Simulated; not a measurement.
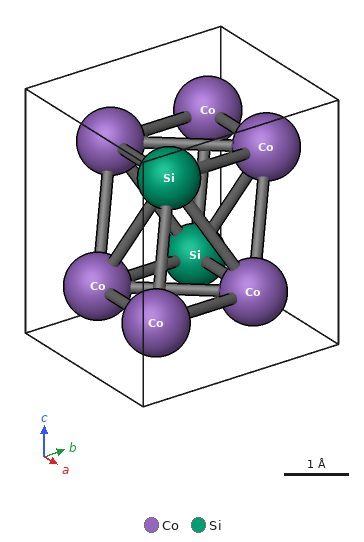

Fig. 1: The structure as given in the input (ball-and-stick view of the cell of the calculation, seen slightly off an axis). An atom can appear more than once, as a periodic image.

## Geometry relaxation of Co3Si (part 1 of 2)

- system: Co3Si (P6₃/mmc, 8 atoms in the cell)
- method: DFT PBE, scalar-relativistic, plane waves, PAW, spin-polarised

The structure derives from a Materials Project entry. It belongs to a series of runs on one base structure; here: relaxed ecut: 520 eV. Figures and captions count atoms from 1; the log counts them from 0 in places.

Log
```
Engine: dft, x86_64-unknown-linux-gnu
Pseudopotentials: kind: paw
Pseudopotential: Co, paw, valence charge 17, recommended cutoff 420 eV (normal), Co.paw
Pseudopotential: Si, paw, valence charge 4, recommended cutoff 420 eV (normal), Si.paw
Functional definition: PBE
  parameter kappa = 0.804
  parameter beta = 0.06672455060314922
  exchange = pbe_x(kappa = kappa, mu = beta*pi^2/3)
  correlation = pbe_c(beta = beta)
Crystal: 8 atoms, lattice volume = 85.206 Å³
Basis set: ecut = 520 eV, 2307 PW (Γ), exchange–correlation on 80×80×60 points (8 copies of the dense FFT grid, shifted against one another)
Bands: 71, of which v1, the nominal top of the filled ones, is band 55 counted from 1 (54 counted from 0)
Symmetry: 24 space group operations
Space group: P63/mmc (ITA 194), of the structure as read, at distance tolerance 4.4e-5 Å
Magnetic group: BNS 194.263 (UNI 1493), of the structure as read, at distance tolerance 4.4e-5 Å
k-points: 114 of 1440
Non-local potential: Co, projectors of the file, l = 0: 3, l = 1: 2, l = 2: 3, l = 3: 1
Non-local potential: Si, projectors of the file, l = 0: 2, l = 1: 2, l = 2: 2
PAW form: soft (Blöchl's): semilocal exchange-correlation on the pseudo side does not see the compensation charge
PAW one-centre angular grid: Co, 590 points (default); XC on 64 Gauss nodes
PAW one-centre angular grid: Si, 110 points (default); XC on 64 Gauss nodes
Initial density: superposition of atomic densities (chi_scale 0.1, normalization cell)
Starting moments: Σ|m| = 6.72 μB on 6 of 8 sites
Initial wavefunctions: pseudopotential atomic-orbital guess
Functional: x = pbe(κ = 0.804, μ = 0.2195149727645171), c = pbe(β = 0.06672455060314922)
SCF iter   1: F=—  HF=-32025.815044 eV  |F-HF|=—  |Δ(HF+E_count)|=         —  Δρ=7.26e-2 (↑4.11e-2 ↓7.26e-2)  dr2=6.15e0  dr2_m=2.36e-1  M=6.356 μB ∫|m|=6.814 μB  β_m=0.30  ethr=3.10e-3  ⟨swp⟩=5.5  Hψ=53843  notcnv=0  defer=77
Mixer restart at iter 1: flushing history
preconditioner: auto → Kerker (q_TF=auto, 2.847 Å⁻¹)  [metal: Δε(μ)=0.003 eV  Ē_g=7.123 eV  σ=0.100 eV  W_gap=0.02  n_scr=26 (ndim 8)  ℏωp=31.7 eV  f_vac=0.000  D(μ)=11.59/eV (n_scr^D=150)]
spin=Collinear: Kerker preconditioning applied to the charge; magnetization (m = ρ↑ − ρ↓) channel mixes plain (no charge-response kernel on spin).
SCF iter   2: F=—  HF=-32024.167529 eV  |F-HF|=—  |Δ(HF+E_count)|=    1.65e0  Δρ=2.43e-2 (↑1.66e-2 ↓2.43e-2)  dr2=5.22e-1  dr2_m=2.20e-1  M=6.436 μB ∫|m|=6.976 μB  β_m=0.33  ethr=3.10e-3  ⟨swp⟩=2.1  Hψ=25306  notcnv=0  defer=1648
SCF iter   3: F=—  HF=-32026.780073 eV  |F-HF|=—  |Δ(HF+E_count)|=    2.61e0  Δρ=2.02e-2 (↑2.02e-2 ↓1.07e-2)  dr2=5.91e-1  dr2_m=9.88e-2  M=6.358 μB ∫|m|=6.984 μB  β_m=0.66  ethr=4.75e-4  ⟨swp⟩=2.0  Hψ=17826  notcnv=0  defer=1648
SCF iter   4: F=—  HF=-32030.377316 eV  |F-HF|=—  |Δ(HF+E_count)|=    3.60e0  Δρ=1.79e-2 (↑1.79e-2 ↓1.68e-2)  dr2=1.02e0  dr2_m=2.76e-3  M=6.097 μB ∫|m|=6.891 μB  β_m=0.83  ethr=4.75e-4  ⟨swp⟩=2.7  Hψ=25729  notcnv=0  defer=1648
SCF iter   5: F=—  HF=-32030.632045 eV  |F-HF|=—  |Δ(HF+E_count)|=   2.55e-1  Δρ=5.82e-3 (↑5.82e-3 ↓3.28e-3)  dr2=3.20e-2  dr2_m=1.78e-3  M=5.838 μB ∫|m|=6.667 μB  β_m=0.91  ethr=4.75e-4  ⟨swp⟩=2.9  Hψ=28018  notcnv=0  defer=1657
SCF iter   6: F=—  HF=-32030.628520 eV  |F-HF|=—  |Δ(HF+E_count)|=         —  Δρ=4.69e-3 (↑4.69e-3 ↓7.61e-4)  dr2=8.73e-3  dr2_m=4.78e-3  M=5.741 μB ∫|m|=6.566 μB  β_m=0.91  ethr=2.91e-5  ⟨swp⟩=2.0  Hψ=25044  notcnv=0  defer=1657
Mixer restart at iter 6: flushing history
SCF iter   7: F=—  HF=-32030.632490 eV  |F-HF|=—  |Δ(HF+E_count)|=   3.97e-3  Δρ=2.97e-3 (↑2.71e-3 ↓2.97e-3)  dr2=1.27e-2  dr2_m=2.00e-5  M=5.747 μB ∫|m|=6.563 μB  β_m=0.74  ethr=7.94e-6  ⟨swp⟩=2.0  Hψ=30712  notcnv=0  defer=1664
SCF iter   8: F=—  HF=-32030.628107 eV  |F-HF|=—  |Δ(HF+E_count)|=   4.38e-3  Δρ=1.34e-3 (↑1.34e-3 ↓1.98e-4)  dr2=8.18e-4  dr2_m=3.72e-4  M=5.730 μB ∫|m|=6.545 μB  β_m=0.76  ethr=7.94e-6  ⟨swp⟩=2.0  Hψ=29694  notcnv=0  defer=1661
SCF iter   9: F=—  HF=-32030.627948 eV  |F-HF|=—  |Δ(HF+E_count)|=   1.59e-4  Δρ=2.44e-4 (↑2.44e-4 ↓2.42e-4)  dr2=2.99e-6  dr2_m=4.49e-5  M=5.726 μB ∫|m|=6.537 μB  β_m=0.88  ethr=7.43e-7  ⟨swp⟩=2.1  Hψ=23052  notcnv=0  defer=1663
SCF iter  10: F=—  HF=-32030.627939 eV  |F-HF|=—  |Δ(HF+E_count)|=   9.13e-6  Δρ=2.50e-5 (↑2.12e-5 ↓2.50e-5)  dr2=7.50e-7  dr2_m=3.75e-8  M=5.724 μB ∫|m|=6.533 μB  β_m=0.84  ethr=2.72e-9  ⟨swp⟩=2.0  Hψ=28797  notcnv=0  defer=1663
SCF iter  11: F=—  HF=-32030.627940 eV  |F-HF|=—  |Δ(HF+E_count)|=   1.33e-6  Δρ=1.88e-5 (↑1.88e-5 ↓1.86e-5)  dr2=6.23e-7  dr2_m=4.73e-9  M=5.724 μB ∫|m|=6.534 μB  β_m=0.92  ethr=6.82e-10  ⟨swp⟩=2.8  Hψ=26708  notcnv=0  defer=1663
SCF iter  12: F=—  HF=-32030.627940 eV  |F-HF|=—  |Δ(HF+E_count)|=   6.10e-8  Δρ=5.05e-6 (↑1.77e-6 ↓5.05e-6)  dr2=1.79e-8  dr2_m=3.16e-9  M=5.724 μB ∫|m|=6.534 μB  β_m=0.96  ethr=5.67e-10  ⟨swp⟩=2.1  Hψ=21527  notcnv=0  defer=1663
SCF iter  13: F=-32030.627940 eV  HF=-32030.627940 eV  |F-HF|=4.66e-9  |Δ(HF+E_count)|=  5.89e-10  Δρ=2.00e-6 (↑1.71e-6 ↓2.00e-6)  dr2=6.59e-9  dr2_m=2.03e-11  M=5.724 μB ∫|m|=6.534 μB  ethr=1.63e-11  ⟨swp⟩=7.4  Hψ=64520  notcnv=0
SCF 1 converged in 13 iterations: F = -32030.627940 eV  dr2 = 6.59e-9
  greatest PAW one-centre occupation: 1.001 electrons in one spin orbital (limit 2), on the Co atom at site 5 (counted from 0), in its partial waves of l = 1
relax step   1: F+E_penalty+E_count = -32030.62793997 eV  Δ(F+E_penalty+E_count) = +0.000e0 eV  max|allowed force component| = 1.433e-1 eV/Å  Δτ_max = 0.0000 Å  P = +0.817 GPa  Ω = 85.206 Å³  (13 SCF iters, dr2 threshold 1.00e-7 eV, accepted)
Crystal: 8 atoms, lattice volume = 85.374 Å³
Initial density: handed on by an earlier stage of this run
Starting moments: Σ|m| = 6.72 μB on 6 of 8 sites; this step starts from the density that it was given
Initial wavefunctions: those handed on with the density
iter 1 solved again at ethr=8.14e-7 eV; its pass at ethr=3.10e-3 eV (dr2=8.96e-4 eV) is discarded
SCF iter   1: F=—  HF=-32030.630738 eV  |F-HF|=—  |Δ(HF+E_count)|=         —  Δρ=1.07e-3 (↑1.07e-3 ↓5.86e-4)  dr2=8.77e-4  dr2_m=4.40e-4  M=5.756 μB ∫|m|=6.567 μB  β_m=0.65  ethr=8.14e-7  ⟨swp⟩=2.0  Hψ=63254  notcnv=0
preconditioner: auto → none  [metal: Δε(μ)=0.000 eV  Ē_g=7.323 eV  σ=0.100 eV  W_gap=0.00  n_scr=8 (ndim 8)  ℏωp=31.6 eV  f_vac=0.000  D(μ)=13.33/eV (n_scr^D=216)]
SCF iter   2: F=—  HF=-32030.630631 eV  |F-HF|=—  |Δ(HF+E_count)|=   1.07e-4  Δρ=7.40e-4 (↑3.19e-4 ↓7.40e-4)  dr2=7.22e-4  dr2_m=5.31e-5  M=5.755 μB ∫|m|=6.567 μB  β_m=0.39  ethr=7.98e-7  ⟨swp⟩=2.7  Hψ=30987  notcnv=0
SCF iter   3: F=—  HF=-32030.630489 eV  |F-HF|=—  |Δ(HF+E_count)|=   1.42e-4  Δρ=4.35e-4 (↑4.35e-4 ↓3.95e-4)  dr2=5.09e-6  dr2_m=1.31e-4  M=5.761 μB ∫|m|=6.573 μB  β_m=0.62  ethr=6.56e-7  ⟨swp⟩=2.0  Hψ=22855  notcnv=0
SCF iter   4: F=—  HF=-32030.630563 eV  |F-HF|=—  |Δ(HF+E_count)|=   7.39e-5  Δρ=2.95e-4 (↑1.95e-4 ↓2.95e-4)  dr2=1.91e-4  dr2_m=2.38e-6  M=5.766 μB ∫|m|=6.579 μB  β_m=0.69  ethr=4.63e-9  ⟨swp⟩=3.2  Hψ=34165  notcnv=0
SCF iter   5: F=—  HF=-32030.630544 eV  |F-HF|=—  |Δ(HF+E_count)|=   1.83e-5  Δρ=2.78e-5 (↑2.78e-5 ↓2.51e-5)  dr2=1.10e-6  dr2_m=3.10e-7  M=5.772 μB ∫|m|=6.586 μB  β_m=0.68  ethr=4.63e-9  ⟨swp⟩=3.0  Hψ=35434  notcnv=0
SCF iter   6: F=—  HF=-32030.630545 eV  |F-HF|=—  |Δ(HF+E_count)|=   3.28e-7  Δρ=1.59e-5 (↑1.59e-5 ↓1.38e-5)  dr2=5.20e-8  dr2_m=1.49e-7  M=5.772 μB ∫|m|=6.587 μB  β_m=0.76  ethr=9.99e-10  ⟨swp⟩=2.0  Hψ=23014  notcnv=0
SCF iter   7: F=-32030.630545 eV  HF=-32030.630545 eV  |F-HF|=1.04e-7  |Δ(HF+E_count)|=   4.62e-7  Δρ=1.35e-5 (↑2.41e-6 ↓1.35e-5)  dr2=1.30e-7  dr2_m=3.58e-8  M=5.773 μB ∫|m|=6.587 μB  ethr=4.72e-11  ⟨swp⟩=1.4  Hψ=46192  notcnv=0
SCF 2 converged in 7 iterations: F = -32030.630545 eV  dr2 = 1.30e-7
  greatest PAW one-centre occupation: 1.001 electrons in one spin orbital (limit 2), on the Co atom at site 4 (counted from 0), in its partial waves of l = 1
relax step   2: F+E_penalty+E_count = -32030.63054510 eV  Δ(F+E_penalty+E_count) = -2.605e-3 eV  max|allowed force component| = 8.320e-2 eV/Å  Δτ_max = 0.0029 Å  P = +0.423 GPa  Ω = 85.374 Å³  energy of the carried Pulay correction = -6.624e-5 eV  (7 SCF iters, dr2 threshold 8.00e-7 eV, accepted)
Crystal: 8 atoms, lattice volume = 85.566 Å³
iter 1 solved again at ethr=1.42e-6 eV; its pass at ethr=3.10e-3 eV (dr2=1.56e-3 eV) is discarded
SCF iter   1: F=—  HF=-32030.632130 eV  |F-HF|=—  |Δ(HF+E_count)|=         —  Δρ=1.31e-3 (↑1.31e-3 ↓7.97e-4)  dr2=1.50e-3  dr2_m=7.08e-4  M=5.812 μB ∫|m|=6.628 μB  β_m=0.65  ethr=1.42e-6  ⟨swp⟩=2.0  Hψ=63939  notcnv=0
preconditioner: auto → none  [metal: Δε(μ)=0.001 eV  Ē_g=7.304 eV  σ=0.100 eV  W_gap=0.00  n_scr=8 (ndim 8)  ℏωp=31.6 eV  f_vac=0.000  D(μ)=13.23/eV (n_scr^D=216)]
SCF iter   2: F=—  HF=-32030.631951 eV  |F-HF|=—  |Δ(HF+E_count)|=   1.79e-4  Δρ=9.05e-4 (↑3.43e-4 ↓9.05e-4)  dr2=1.13e-3  dr2_m=1.07e-4  M=5.812 μB ∫|m|=6.629 μB  β_m=0.40  ethr=1.36e-6  ⟨swp⟩=2.4  Hψ=28352  notcnv=0
SCF iter   3: F=—  HF=-32030.631704 eV  |F-HF|=—  |Δ(HF+E_count)|=   2.47e-4  Δρ=5.38e-4 (↑5.38e-4 ↓5.04e-4)  dr2=7.98e-6  dr2_m=2.07e-4  M=5.819 μB ∫|m|=6.636 μB  β_m=0.47  ethr=1.03e-6  ⟨swp⟩=2.0  Hψ=22858  notcnv=0
SCF iter   4: F=—  HF=-32030.631776 eV  |F-HF|=—  |Δ(HF+E_count)|=   7.21e-5  Δρ=3.94e-4 (↑1.69e-4 ↓3.94e-4)  dr2=1.94e-4  dr2_m=1.25e-5  M=5.823 μB ∫|m|=6.642 μB  β_m=0.49  ethr=7.25e-9  ⟨swp⟩=2.5  Hψ=31028  notcnv=0
SCF iter   5: F=—  HF=-32030.631778 eV  |F-HF|=—  |Δ(HF+E_count)|=   1.65e-6  Δρ=7.20e-5 (↑5.47e-5 ↓7.20e-5)  dr2=1.94e-6  dr2_m=1.95e-6  M=5.831 μB ∫|m|=6.651 μB  β_m=0.57  ethr=7.25e-9  ⟨swp⟩=3.1  Hψ=34626  notcnv=0
SCF iter   6: F=—  HF=-32030.631779 eV  |F-HF|=—  |Δ(HF+E_count)|=   6.93e-7  Δρ=3.73e-5 (↑3.30e-5 ↓3.73e-5)  dr2=1.43e-7  dr2_m=9.08e-7  M=5.832 μB ∫|m|=6.651 μB  β_m=0.72  ethr=1.76e-9  ⟨swp⟩=2.6  Hψ=28294  notcnv=0
SCF iter   7: F=—  HF=-32030.631780 eV  |F-HF|=—  |Δ(HF+E_count)|=   1.32e-6  Δρ=6.24e-6 (↑6.24e-6 ↓5.13e-6)  dr2=5.66e-9  dr2_m=2.06e-8  M=5.833 μB ∫|m|=6.653 μB  β_m=0.84  ethr=1.30e-10  ⟨swp⟩=2.6  Hψ=29546  notcnv=0
SCF iter   8: F=-32030.631780 eV  HF=-32030.631780 eV  |F-HF|=6.29e-10  |Δ(HF+E_count)|=   3.02e-8  Δρ=1.48e-6 (↑7.11e-7 ↓1.48e-6)  dr2=9.61e-10  dr2_m=2.28e-10  M=5.833 μB ∫|m|=6.653 μB  ethr=5.15e-12  ⟨swp⟩=1.0  Hψ=45998  notcnv=0
the search or the solves at the SCF's close seem to have found levels that the self-consistency loop had missed (the run counts 1). By its estimate they hold under 1e-12 electrons; where the run keeps them, the occupations were computed again with them
SCF 3 converged in 8 iterations: F = -32030.631780 eV  dr2 = 9.61e-10
relax step   3: F+E_penalty+E_count = -32030.63178007 eV  Δ(F+E_penalty+E_count) = -1.235e-3 eV  max|allowed force component| = 3.916e-4 eV/Å  Δτ_max = 0.0039 Å  P = -0.000 GPa  Ω = 85.566 Å³  energy of the carried Pulay correction = -1.417e-4 eV  (8 SCF iters, dr2 threshold 8.00e-7 eV, accepted)
Initial wavefunctions: pseudopotential atomic-orbital guess (no wavefunctions were taken with the density)
iter 1 solved again at ethr=1.14e-7 eV; its pass at ethr=3.10e-3 eV (dr2=1.26e-4 eV) is discarded
SCF iter   1: F=—  HF=-32030.631930 eV  |F-HF|=—  |Δ(HF+E_count)|=         —  Δρ=1.38e-5 (↑7.98e-6 ↓1.38e-5)  dr2=1.87e-7  dr2_m=1.47e-8  M=5.833 μB ∫|m|=6.653 μB  β_m=0.65  ethr=1.14e-7  ⟨swp⟩=3.3  Hψ=101304  notcnv=0
preconditioner: auto → none  [metal: Δε(μ)=0.003 eV  Ē_g=7.306 eV  σ=0.100 eV  W_gap=0.02  n_scr=8 (ndim 8)  ℏωp=31.6 eV  f_vac=0.000  D(μ)=13.17/eV (n_scr^D=204)]
SCF iter   2: F=—  HF=-32030.631930 eV  |F-HF|=—  |Δ(HF+E_count)|=   2.55e-7  Δρ=1.15e-5 (↑1.15e-5 ↓5.94e-6)  dr2=1.41e-7  dr2_m=8.15e-9  M=5.833 μB ∫|m|=6.653 μB  β_m=0.40  ethr=1.70e-10  ⟨swp⟩=2.3  Hψ=29181  notcnv=0
SCF iter   3: F=—  HF=-32030.631930 eV  |F-HF|=—  |Δ(HF+E_count)|=   2.05e-8  Δρ=3.36e-6 (↑2.60e-6 ↓3.36e-6)  dr2=9.53e-9  dr2_m=6.99e-10  M=5.833 μB ∫|m|=6.653 μB  β_m=0.42  ethr=1.28e-10  ⟨swp⟩=2.6  Hψ=28667  notcnv=0
SCF iter   4: F=—  HF=-32030.631930 eV  |F-HF|=—  |Δ(HF+E_count)|=   4.30e-8  Δρ=1.30e-6 (↑9.50e-7 ↓1.30e-6)  dr2=6.93e-10  dr2_m=4.19e-10  M=5.833 μB ∫|m|=6.653 μB  β_m=0.71  ethr=8.66e-12  ⟨swp⟩=1.0  Hψ=16188  notcnv=0
SCF iter   5: F=—  HF=-32030.631930 eV  |F-HF|=—  |Δ(HF+E_count)|=   4.79e-8  Δρ=1.81e-6 (↑5.77e-7 ↓1.81e-6)  dr2=1.54e-9  dr2_m=9.75e-10  M=5.833 μB ∫|m|=6.653 μB  β_m=0.71  ethr=1.00e-12  ⟨swp⟩=2.0  Hψ=23367  notcnv=0
SCF iter   6: F=—  HF=-32030.631930 eV  |F-HF|=—  |Δ(HF+E_count)|=   9.48e-9  Δρ=1.20e-6 (↑5.80e-7 ↓1.20e-6)  dr2=1.38e-9  dr2_m=5.13e-10  M=5.833 μB ∫|m|=6.653 μB  β_m=0.70  ethr=1.00e-12  ⟨swp⟩=2.7  Hψ=31090  notcnv=0
SCF iter   7: F=—  HF=-32030.631930 eV  |F-HF|=—  |Δ(HF+E_count)|=   2.50e-9  Δρ=4.09e-7 (↑4.09e-7 ↓1.70e-7)  dr2=1.10e-10  dr2_m=1.52e-11  M=5.833 μB ∫|m|=6.653 μB  β_m=0.65  ethr=1.00e-12  ⟨swp⟩=2.0  Hψ=28937  notcnv=0
SCF iter   8: F=—  HF=-32030.631930 eV  |F-HF|=—  |Δ(HF+E_count)|=  3.06e-10  Δρ=2.43e-7 (↑1.58e-7 ↓2.43e-7)  dr2=8.14e-11  dr2_m=2.78e-12  M=5.833 μB ∫|m|=6.653 μB  β_m=0.79  ethr=1.00e-12  ⟨swp⟩=1.1  Hψ=16265  notcnv=0
SCF iter   9: F=—  HF=-32030.631930 eV  |F-HF|=—  |Δ(HF+E_count)|=  2.76e-10  Δρ=7.15e-8 (↑3.58e-8 ↓7.15e-8)  dr2=6.39e-12  dr2_m=3.95e-13  M=5.833 μB ∫|m|=6.653 μB  β_m=0.90  ethr=1.00e-12  ⟨swp⟩=1.7  Hψ=18871  notcnv=0
SCF iter  10: F=-32030.631930 eV  HF=-32030.631930 eV  |F-HF|=7.28e-12  |Δ(HF+E_count)|=  1.46e-11  Δρ=4.28e-8 (↑1.81e-8 ↓4.28e-8)  dr2=2.15e-12  dr2_m=1.53e-13  M=5.833 μB ∫|m|=6.653 μB  ethr=1.00e-12  ⟨swp⟩=2.5  Hψ=46859  notcnv=0
SCF 4 converged in 10 iterations: F = -32030.631930 eV  dr2 = 2.15e-12
relax step   4: F+E_penalty+E_count = -32030.63193000 eV  Δ(F+E_penalty+E_count) = -1.499e-4 eV  max|allowed force component| = 3.812e-4 eV/Å  Δτ_max = 0.0000 Å  P = +0.001 GPa  Ω = 85.566 Å³  stress off target by 4.63e-2 GPa  SCF on the basis re-selected at this cell (its energy is not comparable with the rows above)  (10 SCF iters)
```

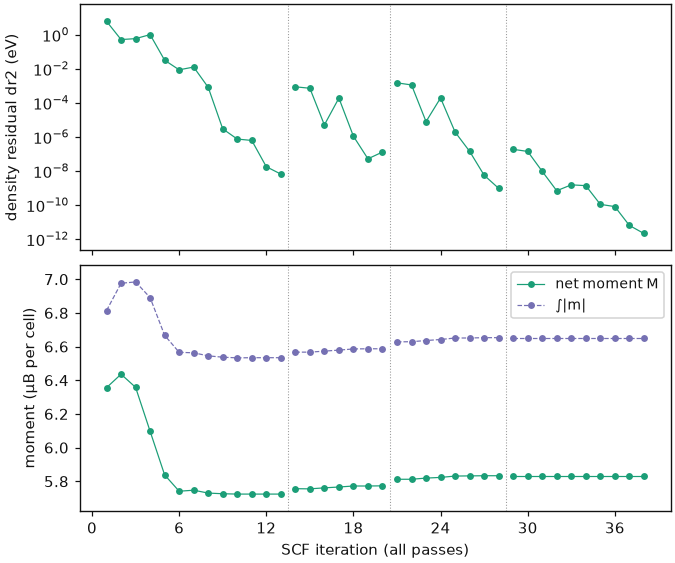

Fig. 2: Convergence of the self-consistent field: density residual dr2 and magnetic moment against the SCF iteration. The dotted lines part the SCF passes of the relaxation: geometry steps, rejected trials and re-solves on a re-selected basis. The passes take 13, 7, 8 and 10 iterations. The net moment goes from 6.4 to 5.8 μB per cell.

Run time: the PBE cell relaxation behind this (8 atoms in its input) took 4.7 min on 2 threads of Intel Xeon at 2.7 GHz, with a peak memory of 1.5 GiB. Command: `dft run input.yaml --threads 2 --pin off --max-ram 5120MiB --backend cpu --events-out ev --progress --plain --runs-dir out`. The host was shared, and the program was a development build.
